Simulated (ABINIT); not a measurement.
Two runs on CsCaH3 (Pm-3m).

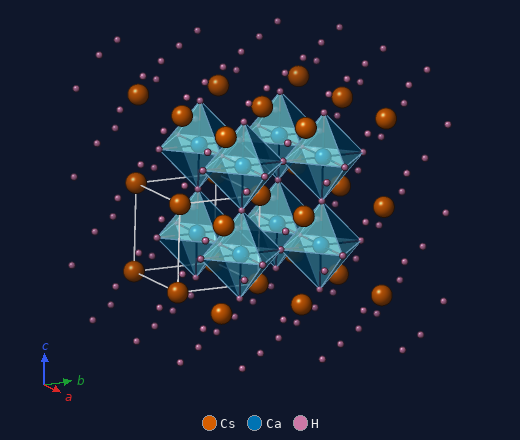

The structure (caesium orange, calcium blue, hydrogen pink). 2×2×2 cells are drawn. Some periodic images of atoms are drawn too.

It takes space group Pm-3m (No. 221, cubic). The conventional cell has a = 4.621 Å, b = 4.621 Å, c = 4.621 Å, α = 90.00°, β = 90.00°, γ = 90.00°. Cs has 12 H at 3.27 Å nearest. Nearest to Ca lie 6 H at 2.31 Å. Nearest to H lie 2 Ca at 2.31 Å and 8 H at 3.27 Å and 4 Cs at 3.27 Å. Farther neighbours are not listed.

```xyz
5
Lattice="4.6212 0.0000 0.0000 0.0000 4.6212 0.0000 0.0000 0.0000 4.6212" Properties=species:S:1:pos:R:3 pbc="T T T"
Cs    0.0000    0.0000    0.0000
Ca    2.3106    2.3106    2.3106
H     2.3106    0.0000    2.3106
H     0.0000    2.3106    2.3106
H     2.3106    2.3106    0.0000
```

The cell and positions are those that the Materials Project relaxed with its own functionals (PBE, PBE+U or r2SCAN), kept fixed. Spin-orbit coupling is left out unless a run names it.

The first (ABINIT, G0W0 on LDA, norm-conserving files, 2×2×2 mesh, 76 bands, screening to 106.1 eV, Godby-Needs plasmon pole) moved the gap on the mesh from 2.81 eV to 5.08 eV.

Question: What gap does the second give (ABINIT, evGW0 on LDA, norm-conserving files, 2×2×2 mesh, 76 bands, screening to 106.1 eV, Godby-Needs plasmon pole, carried to self-consistency)?

5.49 eV, that is +0.41 eV from the first. Updating the levels in G widens the gap a little.

The 2×2×2 mesh is coarse for this cell, which bears on the long-range parts of exchange and screening.

This is the ideal cubic cell; many perovskites, halides above all, are cubic only on average, and local tilts or off-centring can widen the gap.

Wall times in the study that this comes from, which may hold more runs than are used here (ABINIT, LDA, CsCaH3, 5 atoms, cutoff 31 Ha), all on 4 MPI ranks of Arm Neoverse V2, shared host:

| run | k-mesh | bands | screening cutoff | frequencies | runs | wall time |
| --- | --- | --- | --- | --- | --- | --- |
| SCF | 4×4×4 | – | – | – | 1 | 11 s |
| states at fixed density | 2×2×2 | 82 | – | – | 1 | 22 s |
| screening | 2×2×2 | 76 | 3.9 Ha | plasmon pole | 1 | 6 s |
| G0W0 self-energy | 2×2×2 | 76 | 3.9 Ha | plasmon pole | 1 | 5.3 s |
| evGW0 self-energy, one cycle | 2×2×2 | 76 | 3.9 Ha | plasmon pole | 3 | 22 to 23 s each |

Each time is that of one step. Some steps read the files of earlier runs, which need not all be listed here.

[Paths, hosts, dates, memory and timing lines, banners, echoed tables and standing remarks are left out of the program output.]

[Logs are printed without paths, hosts, clocks, repeated set-up lines and the standing remarks that a program may print on its own settings, such as how far it seeks lower states.]

[Runs of the session that timed out or met a known fault of the program may be left out.]

[Hosts, paths, dates, database ids (printed as entryN), source tags and the programs' standing remarks are cut or masked in the printed files.]

[G0W0 gaps are taken among the corrected bands and points alone; a level outside them can change the order at an edge.]

[Where the unnamed code stands beside ABINIT at settings called matched, ABINIT's density can come from a denser mesh and the files from another edition; pairs whose starting gaps differed by over 0.03 eV were left out, so agreement reads better than it is.]
